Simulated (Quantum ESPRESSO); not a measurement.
# Magnetic state of EuP from several starts, part 2 of 3

A self-consistent run ends on one state, which hangs on the start. Several orders of EuP are started in Quantum ESPRESSO and their energies compared.

Quantum ESPRESSO 7.5; PBE with U = 7.5 eV on Eu f (atomic projectors); plane waves with SSSP 1.3 efficiency PBE potentials, no spin-orbit coupling.

So far, absolute magnetization (μB): step 2 (start 1: ferro +) 7.05.

## (3) Run 2 (antiferro q=(0,0,1/2) +−)

The cell is doubled to 4 atoms to hold this order. The wavevector q is in fractions of the reciprocal vectors of the crystal's primitive cell, as the cells of these inputs are built from it; moments change sign between cells as cos(2π q·R).

Contents of pw.in:

```
&CONTROL
  calculation = 'scf'
  prefix = 'pwscf'
  outdir = './tmp'
  pseudo_dir = './pseudo'
  disk_io = 'nowf'
/
&SYSTEM
  ibrav = 0
  nat = 4
  ntyp = 3
  ecutwfc = 50
  ecutrho = 400
  nbnd = 31
  occupations = 'smearing'
  smearing = 'fd'
  degauss = 0.00367493
  nspin = 2
  starting_magnetization(1) = 0.4118
  starting_magnetization(2) = -0.4118
  starting_magnetization(3) = 0
/
&ELECTRONS
  conv_thr = 8d-09
  electron_maxstep = 150
  mixing_beta = 0.3
/
ATOMIC_SPECIES
Eu1   151.9640 Eu.paw.z_17.atompaw.wentzcovitch.v1.2.upf
Eu2   151.9640 Eu.paw.z_17.atompaw.wentzcovitch.v1.2.upf
P      30.9738 P.pbe-n-rrkjus_psl.1.0.0.UPF
CELL_PARAMETERS bohr
   0.0000000000    5.5899484678    5.5899484678
   5.5899484678    0.0000000000    5.5899484678
  11.1798969357   11.1798969357    0.0000000000
ATOMIC_POSITIONS crystal
Eu1     0.0000000000    0.0000000000    0.0000000000
Eu2     0.0000000000    0.0000000000    0.5000000000
P       0.5000000000    0.5000000000    0.2500000000
P       0.5000000000    0.5000000000    0.7500000000
K_POINTS automatic
8 8 4 0 0 0
HUBBARD {atomic}
U Eu1-4f 7.5000
U Eu2-4f 7.5000
```

The run is started by

```sh
OMP_NUM_THREADS=1 mpirun -n 2 pw.x -nk 2 -in pw.in > pw.out
```

What it wrote:

```text
[banner, memory and clock lines left out]
Program PWSCF v.7.5 starts

     file Eu.paw.z_17.atompaw.wentzcovitch.v1.2.upf: wavefunction(s)  6S 0P 5D 0D 4F 0F renormalized
     file Eu.paw.z_17.atompaw.wentzcovitch.v1.2.upf: wavefunction(s)  6S 0P 5D 0D 4F 0F renormalized
     Message from routine setup:
     using ibrav=0 with symmetry is DISCOURAGED, use correct ibrav instead

     bravais-lattice index     =            0
     lattice parameter (alat)  =       7.9054  a.u.
     unit-cell volume          =     698.6882 (a.u.)^3
     number of atoms/cell      =            4
     number of atomic types    =            3
     number of electrons       =        44.00
     number of Kohn-Sham states=           31
     kinetic-energy cutoff     =      50.0000  Ry
     charge density cutoff     =     400.0000  Ry
     scf convergence threshold =      8.0E-09
     mixing beta               =       0.3000
     number of iterations used =            8  plain     mixing
     Exchange-correlation= PBE
                           (   1   4   3   4   0   0   0)
     Hubbard projectors: atomic
     Hubbard parameters of DFT+U (Dudarev formulation) in eV:
     U(Eu1-4f) =  7.5000
     U(Eu2-4f) =  7.5000

     Internal variables: lda_plus_u =T, lda_plus_u_kind = 0

     Internal variables: orbital_resolved =F, hub_pot_fix =F, apply_U = F

     celldm(1)=   7.905381  celldm(2)=   0.000000  celldm(3)=   0.000000
     celldm(4)=   0.000000  celldm(5)=   0.000000  celldm(6)=   0.000000

     crystal axes: (cart. coord. in units of alat)
               a(1) = (   0.000000   0.707107   0.707107 )
               a(2) = (   0.707107   0.000000   0.707107 )
               a(3) = (   1.414214   1.414214   0.000000 )

     reciprocal axes: (cart. coord. in units 2 pi/alat)
               b(1) = ( -0.707107  0.707107  0.707107 )
               b(2) = (  0.707107 -0.707107  0.707107 )
               b(3) = (  0.353553  0.353553 -0.353553 )

     PseudoPot. # 1 for Eu read from file:
     Eu.paw.z_17.atompaw.wentzcovitch.v1.2.upf
     Pseudo is Projector augmented-wave + core cor, Zval = 17.0

     PseudoPot. # 2 for Eu read from file:
     Eu.paw.z_17.atompaw.wentzcovitch.v1.2.upf
     Pseudo is Projector augmented-wave + core cor, Zval = 17.0

     PseudoPot. # 3 for P  read from file:
     P.pbe-n-rrkjus_psl.1.0.0.UPF
     Pseudo is Ultrasoft + core correction, Zval =  5.0

     atomic species   valence    mass     pseudopotential
     Eu1              17.00   151.96400     Eu( 1.00)
     Eu2              17.00   151.96400     Eu( 1.00)
     P                 5.00    30.97380     P ( 1.00)

     Starting magnetic structure
     atomic species   magnetization
     Eu1             0.412
     Eu2            -0.412
     P               0.000

     12 Sym. Ops., with inversion, found

   Cartesian axes

     site n.     atom                  positions (alat units)
         1        Eu1    tau(   1) = (   0.0000000   0.0000000   0.0000000  )
         2        Eu2    tau(   2) = (   0.7071068   0.7071068   0.0000000  )
         3        P      tau(   3) = (   0.7071068   0.7071068   0.7071068  )
         4        P      tau(   4) = (   1.4142136   1.4142136   0.7071068  )

     number of k points=    35  Fermi-Dirac smearing, width (Ry)=  0.0037
                       cart. coord. in units 2pi/alat
        k(    1) = (   0.0000000   0.0000000   0.0000000), wk =   0.0039062
        k(    2) = (   0.0883883   0.0883883  -0.0883883), wk =   0.0078125
        k(    3) = (  -0.1767767  -0.1767767   0.1767767), wk =   0.0039062
        k(    4) = (   0.0883883  -0.0883883   0.0883883), wk =   0.0234375
        k(    5) = (   0.1767767  -0.0000000   0.0000000), wk =   0.0234375
        [... 30 further k-points ...]

     Dense  grid:    94301 G-vectors     FFT dimensions: (  54,  54, 108)

     Smooth grid:    33347 G-vectors     FFT dimensions: (  36,  36,  72)

     Generating pointlists ...
     new r_m :   0.2917 (alat units)  2.3059 (a.u.) for type    1
     new r_m :   0.2917 (alat units)  2.3059 (a.u.) for type    2
     new r_m :   0.2917 (alat units)  2.3059 (a.u.) for type    3

     Initial potential from superposition of free atoms

     starting charge      43.9902, renormalised to      44.0000

     STARTING HUBBARD OCCUPATIONS:

     =================== HUBBARD OCCUPATIONS ===================
     ------------------------ ATOM    1 ------------------------
     Tr[ns(  1)] (up, down, total) =   6.00000  0.00000  6.00000
     Atomic magnetic moment for atom   1 =   6.00000
     [... lines left out ...]
     ------------------------ ATOM    2 ------------------------
     Tr[ns(  2)] (up, down, total) =   0.00000  6.00000  6.00000
     Atomic magnetic moment for atom   2 =  -6.00000
     [... lines left out ...]
     Number of occupied Hubbard levels =   12.0000

     Atomic wfc used for Hubbard projectors are NOT orthogonalized

     Starting wfcs are   72 randomized atomic wfcs
     Checking if some PAW data can be deallocated...

     Self-consistent Calculation

     iteration #  1     ecut=    50.00 Ry     beta= 0.30
     Davidson diagonalization with overlap
     ethr =  1.00E-02,  avg # of iterations =  2.1

     =================== HUBBARD OCCUPATIONS ===================
     ------------------------ ATOM    1 ------------------------
     Tr[ns(  1)] (up, down, total) =   6.99390  0.01456  7.00847
     Atomic magnetic moment for atom   1 =   6.97934
     [... lines left out ...]
     ------------------------ ATOM    2 ------------------------
     Tr[ns(  2)] (up, down, total) =   0.01525  6.99153  7.00677
     Atomic magnetic moment for atom   2 =  -6.97628
     [... lines left out ...]
     Number of occupied Hubbard levels =   14.0152

     total energy              =   -1313.00895757 Ry
     estimated scf accuracy    <       1.02138450 Ry

     total magnetization       =     0.01 Bohr mag/cell
     absolute magnetization    =    14.80 Bohr mag/cell

     iteration #  2     ecut=    50.00 Ry     beta= 0.30
     Davidson diagonalization with overlap
     ethr =  2.32E-03,  avg # of iterations =  6.6

     total energy              =   -1313.25806110 Ry
     estimated scf accuracy    <       0.18203433 Ry

     total magnetization       =     0.02 Bohr mag/cell
     absolute magnetization    =    14.42 Bohr mag/cell

     [... further iterations left out ...]

     iteration # 19     ecut=    50.00 Ry     beta= 0.30
     Davidson diagonalization with overlap
     ethr =  4.22E-10,  avg # of iterations =  2.0

     total energy              =   -1313.34647965 Ry
     estimated scf accuracy    <       0.00000002 Ry

     total magnetization       =     0.00 Bohr mag/cell
     absolute magnetization    =    14.09 Bohr mag/cell

     iteration # 20     ecut=    50.00 Ry     beta= 0.30
     Davidson diagonalization with overlap
     ethr =  5.30E-11,  avg # of iterations =  5.6

     Magnetic moment per site  (integrated on atomic sphere of radius R)
     atom   1 (R=0.292)  charge= 14.6610  magn=  6.7504
     atom   2 (R=0.292)  charge= 14.6610  magn= -6.7504
     atom   3 (R=0.292)  charge=  4.1712  magn= -0.0000
     atom   4 (R=0.292)  charge=  4.1712  magn= -0.0000

     End of self-consistent calculation

     =================== HUBBARD OCCUPATIONS ===================
     ------------------------ ATOM    1 ------------------------
     Tr[ns(  1)] (up, down, total) =   6.81697  0.01070  6.82767
     Atomic magnetic moment for atom   1 =   6.80628
     [... lines left out ...]
     ------------------------ ATOM    2 ------------------------
     Tr[ns(  2)] (up, down, total) =   0.01070  6.81698  6.82768
     Atomic magnetic moment for atom   2 =  -6.80628
     [... lines left out ...]
     Number of occupied Hubbard levels =   13.6554

     [... lines left out ...]
     the Fermi energy is     8.7523 ev

!    total energy              =   -1313.34647966 Ry
     estimated scf accuracy    <          7.4E-10 Ry
     smearing contrib. (-TS)   =      -0.00253528 Ry
     internal energy E=F+TS    =   -1313.34394438 Ry

     The total energy is F=E-TS. E is the sum of the following terms:
     one-electron contribution =    -177.07304618 Ry
     hartree contribution      =     119.43147836 Ry
     xc contribution           =     -51.46656235 Ry
     ewald contribution        =    -290.68269431 Ry
     Hubbard energy            =       0.10267088 Ry
     one-center paw contrib.   =    -913.65579077 Ry

     total magnetization       =    -0.00 Bohr mag/cell
     absolute magnetization    =    14.09 Bohr mag/cell

     convergence has been achieved in  20 iterations
```

Elapsed: 4.5 min, on 2 MPI ranks of Arm Neoverse V2, shared host; peak memory 1.3 GiB; 9 min of CPU time.

Spin moment in the atom's sphere by atom:

| atom | spin moment in the atom's sphere (μB) |
| --- | --- |
| Eu1 | 6.75 |
| Eu2 | -6.75 |
| P3 | 0.00 |
| P4 | 0.00 |

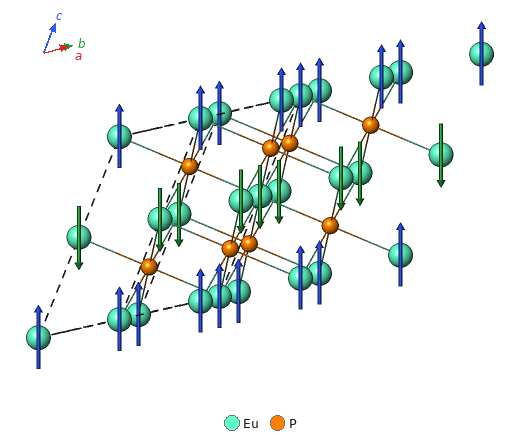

Spin moment in the atom's sphere as arrows, the longest 6.75 μB. Up and down stand for the sign. Arrows give size and sign along the axis of quantisation, drawn up and down the page. The two directions have two colours. Bonds to atoms that aren't drawn are left out. 2×2×1 cells are drawn. Some periodic images of atoms are drawn too.

Read from the output:

```
smearing term TS       : 0.03449 eV
magnetization          : 0 μB
absolute magnetization : 14.09 μB
final state            : antiferromagnetic
```

## (4) Run 3 (antiferro q=(0,1/2,1/2) +−)

This order needs a doubled cell of 4 atoms.

Edit pw.in of step 3 so:

```diff
@@ -33,11 +33,11 @@
    0.0000000000    5.5899484678    5.5899484678
-   5.5899484678    0.0000000000    5.5899484678
-  11.1798969357   11.1798969357    0.0000000000
+  11.1798969357    0.0000000000   11.1798969357
+  11.1798969357    5.5899484678    5.5899484678
 ATOMIC_POSITIONS crystal
 Eu1     0.0000000000    0.0000000000    0.0000000000
-Eu2     0.0000000000    0.0000000000    0.5000000000
-P       0.5000000000    0.5000000000    0.2500000000
-P       0.5000000000    0.5000000000    0.7500000000
+Eu2     0.0000000000    0.5000000000    0.0000000000
+P       0.5000000000    0.0000000000    0.5000000000
+P       0.5000000000    0.5000000000    0.5000000000
 K_POINTS automatic
-8 8 4 0 0 0
+8 4 8 0 0 0
 HUBBARD {atomic}
```

What it wrote:

```text
     [... lines left out ...]
Program PWSCF v.7.5 starts
     [... lines left out ...]
     number of atoms/cell      =            4
     [... lines left out ...]
     number of electrons       =        44.00
     number of Kohn-Sham states=           31
     kinetic-energy cutoff     =      50.0000  Ry
     charge density cutoff     =     400.0000  Ry
     scf convergence threshold =      8.0E-09
     [... lines left out ...]
     16 Sym. Ops., with inversion, found
     [... lines left out ...]
     number of k points=    39  Fermi-Dirac smearing, width (Ry)=  0.0037
     [... lines left out ...]
     iteration # 26     ecut=    50.00 Ry     beta= 0.30
     [... lines left out ...]
     Magnetic moment per site  (integrated on atomic sphere of radius R)
     atom   1 (R=0.292)  charge= 14.6624  magn=  6.7304
     atom   2 (R=0.292)  charge= 14.6624  magn= -6.7304
     atom   3 (R=0.292)  charge=  4.1709  magn=  0.0672
     atom   4 (R=0.292)  charge=  4.1709  magn= -0.0675
     [... lines left out ...]
     Tr[ns(  1)] (up, down, total) =   6.82220  0.01059  6.83279
     [... lines left out ...]
     Tr[ns(  2)] (up, down, total) =   0.01059  6.82222  6.83281
     [... lines left out ...]
     the Fermi energy is     8.7311 ev
!    total energy              =   -1313.34330078 Ry
     estimated scf accuracy    <          2.6E-09 Ry
     smearing contrib. (-TS)   =      -0.00280420 Ry
     [... lines left out ...]
     total magnetization       =    -0.00 Bohr mag/cell
     absolute magnetization    =    13.97 Bohr mag/cell
     convergence has been achieved in  26 iterations
```

Wall time 7.8 min (2 MPI ranks); peak memory 1.3 GiB.

Spin moment in the atom's sphere by atom:

| atom | spin moment in the atom's sphere (μB) |
| --- | --- |
| Eu1 | 6.73 |
| Eu2 | -6.73 |
| P3 | 0.07 |
| P4 | -0.07 |

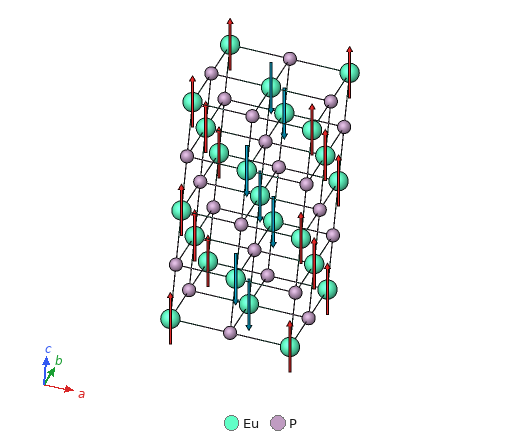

Spin moment in the atom's sphere as arrows, the longest 6.73 μB. Up and down stand for the sign. Arrows give size and sign along the axis of quantisation, drawn up and down the page. The two directions have two colours. 1×1×2 conventional cells are drawn. Some periodic images of atoms are drawn too.

Read from the output:

```
smearing term TS       : 0.03815 eV
magnetization          : 0 μB
absolute magnetization : 13.97 μB
final state            : antiferromagnetic
```

## (5) Run 4, typed as no spin polarisation

Contents of pw.in:

```
&CONTROL
  calculation = 'scf'
  prefix = 'pwscf'
  outdir = './tmp'
  pseudo_dir = './pseudo'
  disk_io = 'nowf'
/
&SYSTEM
  ibrav = 0
  nat = 2
  ntyp = 2
  ecutwfc = 50
  ecutrho = 400
  nbnd = 18
  occupations = 'smearing'
  smearing = 'fd'
  degauss = 0.00367493
/
&ELECTRONS
  conv_thr = 4d-09
  electron_maxstep = 150
  mixing_beta = 0.3
/
ATOMIC_SPECIES
Eu    151.9640 Eu.paw.z_17.atompaw.wentzcovitch.v1.2.upf
P      30.9738 P.pbe-n-rrkjus_psl.1.0.0.UPF
CELL_PARAMETERS bohr
   0.0000000000    5.5899484678    5.5899484678
   5.5899484678    0.0000000000    5.5899484678
   5.5899484678    5.5899484678    0.0000000000
ATOMIC_POSITIONS crystal
Eu      0.0000000000    0.0000000000    0.0000000000
P       0.5000000000    0.5000000000    0.5000000000
K_POINTS automatic
8 8 8 0 0 0
HUBBARD {atomic}
U Eu-4f 7.5000
```

What it wrote:

```text
     [... lines left out ...]
Program PWSCF v.7.5 starts
     [... lines left out ...]
     number of atoms/cell      =            2
     [... lines left out ...]
     number of electrons       =        22.00
     number of Kohn-Sham states=           18
     kinetic-energy cutoff     =      50.0000  Ry
     charge density cutoff     =     400.0000  Ry
     scf convergence threshold =      4.0E-09
     [... lines left out ...]
     48 Sym. Ops., with inversion, found
     [... lines left out ...]
     number of k points=    29  Fermi-Dirac smearing, width (Ry)=  0.0037
     [... lines left out ...]
     iteration # 34     ecut=    50.00 Ry     beta= 0.30
     [... lines left out ...]
     Tr[ns(  1)] =   6.08071
     [... lines left out ...]
     the Fermi energy is     9.7139 ev
!    total energy              =    -656.19535728 Ry
     estimated scf accuracy    <          2.4E-09 Ry
     smearing contrib. (-TS)   =      -0.00012077 Ry
     [... lines left out ...]
     convergence has been achieved in  34 iterations
```

The job ended after 67 s (2 MPI ranks; peak memory 0.58 GiB).

Read from the output:

| Item | Value |
| --- | --- |
| smearing term TS | 0.001643 eV |
| final state | non-magnetic (no spin polarisation) |

## (6) The states side by side

An order is kept where moments of 0.15 μB or more survive with the typed signs; meshes match where a doubled cell samples the same k points as the first cell.

Orders:

| start | final state | typed order kept | energy over the lowest (meV a seeded atom) | largest site moment (μB) | net moment (μB a cell of the first run) | mesh matched | CPU time (s) |
| --- | --- | --- | --- | --- | --- | --- | --- |
| ferro + | ferromagnetic | yes | 21.15 | 6.708 | 6.614 | yes | 126.3 |
| antiferro q=(0,0,1/2) +- | antiferromagnetic | yes | 0 | 6.75 | 0 | yes | 540.3 |
| antiferro q=(0,1/2,1/2) +- | antiferromagnetic | yes | 21.63 | 6.73 | 0 | yes | 933.2 |
| no spin polarisation | non-magnetic | - | 6502 | 0 | 0 | yes | 133.9 |

## (7) Energy mapping

E = −Σ J e·e over ordered pairs of unit vectors, so each pair counts twice. As many shells are taken as there are differences of energy, so the couplings are solved for and no residual tests the model; further shells are folded in, and shells whose pairs keep their relative signs in all orders cancel and are not probed. Couplings from the energies:

| pair | distance (Å) | neighbours an atom | J (meV) |
| --- | --- | --- | --- |
| Eu-Eu | 4.183 | 12 | 0.02977 |
| Eu-Eu | 5.916 | 6 | -1.792 |

## (8) The lowest state again, with its states saved

Contents of pw.in:

```
&CONTROL
  calculation = 'scf'
  prefix = 'pwscf'
  outdir = './tmp'
  pseudo_dir = './pseudo'
  disk_io = 'low'
/
&SYSTEM
  ibrav = 0
  celldm(1) = 8
  nat = 4
  ntyp = 3
  ecutwfc = 50
  ecutrho = 400
  nbnd = 35
  occupations = 'smearing'
  smearing = 'fd'
  degauss = 0.00367493
  nspin = 2
  starting_magnetization(1) = 0.4118
  starting_magnetization(2) = -0.4118
  starting_magnetization(3) = 0
/
&ELECTRONS
  conv_thr = 8d-09
  electron_maxstep = 150
  mixing_beta = 0.3
/
ATOMIC_SPECIES
Eu1   151.9640 Eu.paw.z_17.atompaw.wentzcovitch.v1.2.upf
Eu2   151.9640 Eu.paw.z_17.atompaw.wentzcovitch.v1.2.upf
P      30.9738 P.pbe-n-rrkjus_psl.1.0.0.UPF
CELL_PARAMETERS alat
   0.0000000000000    0.6987435584793    0.6987435584793
   0.6987435584793    0.0000000000000    0.6987435584793
   1.3974871169585    1.3974871169585    0.0000000000000
ATOMIC_POSITIONS crystal
Eu1     0.0000000000    0.0000000000    0.0000000000
Eu2     0.0000000000    0.0000000000    0.5000000000
P       0.5000000000    0.5000000000    0.2500000000
P       0.5000000000    0.5000000000    0.7500000000
K_POINTS automatic
8 8 4 0 0 0
HUBBARD {atomic}
U Eu1-4f 7.5000
U Eu2-4f 7.5000
```

What it wrote:

```text
     [... lines left out ...]
Program PWSCF v.7.5 starts
     [... lines left out ...]
     number of atoms/cell      =            4
     [... lines left out ...]
     number of electrons       =        44.00
     number of Kohn-Sham states=           35
     kinetic-energy cutoff     =      50.0000  Ry
     charge density cutoff     =     400.0000  Ry
     scf convergence threshold =      8.0E-09
     [... lines left out ...]
     12 Sym. Ops., with inversion, found
     [... lines left out ...]
     number of k points=    35  Fermi-Dirac smearing, width (Ry)=  0.0037
     [... lines left out ...]
     iteration # 17     ecut=    50.00 Ry     beta= 0.30
     [... lines left out ...]
     Magnetic moment per site  (integrated on atomic sphere of radius R)
     atom   1 (R=0.288)  charge= 14.6610  magn=  6.7504
     atom   2 (R=0.288)  charge= 14.6610  magn= -6.7504
     atom   3 (R=0.288)  charge=  4.1712  magn=  0.0000
     atom   4 (R=0.288)  charge=  4.1712  magn=  0.0000
     [... lines left out ...]
     Tr[ns(  1)] (up, down, total) =   6.81698  0.01070  6.82768
     [... lines left out ...]
     Tr[ns(  2)] (up, down, total) =   0.01070  6.81696  6.82766
     [... lines left out ...]
     the Fermi energy is     8.7523 ev
!    total energy              =   -1313.34647966 Ry
     estimated scf accuracy    <          3.0E-09 Ry
     smearing contrib. (-TS)   =      -0.00253529 Ry
     [... lines left out ...]
     total magnetization       =     0.00 Bohr mag/cell
     absolute magnetization    =    14.09 Bohr mag/cell
     convergence has been achieved in  17 iterations
```

Elapsed: 4.3 min, on 2 MPI ranks; peak memory 1.3 GiB.

This step gave:

| Item | Value |
| --- | --- |
| smearing term TS | 0.03449 eV |
| magnetization | 0 μB |
| absolute magnetization | 14.09 μB |
| final state | antiferromagnetic |
| largest moment | 6.750 μB |

(Part 2 of 3 ends here.)

[Logs and program files are shortened in this print: banners, set-up blocks, solver, clock and traceback lines can be left out without a mark of their own.]

[Logs are printed without paths, hosts, clocks, repeated set-up lines and the standing remarks that a program may print on its own settings, such as how far it seeks lower states.]

[Hosts, paths, dates, database ids (printed as entryN), source tags and the programs' standing remarks are cut or masked in the printed files.]

[Where a cell is said to come from a database of computed structures, the database is the Materials Project.]
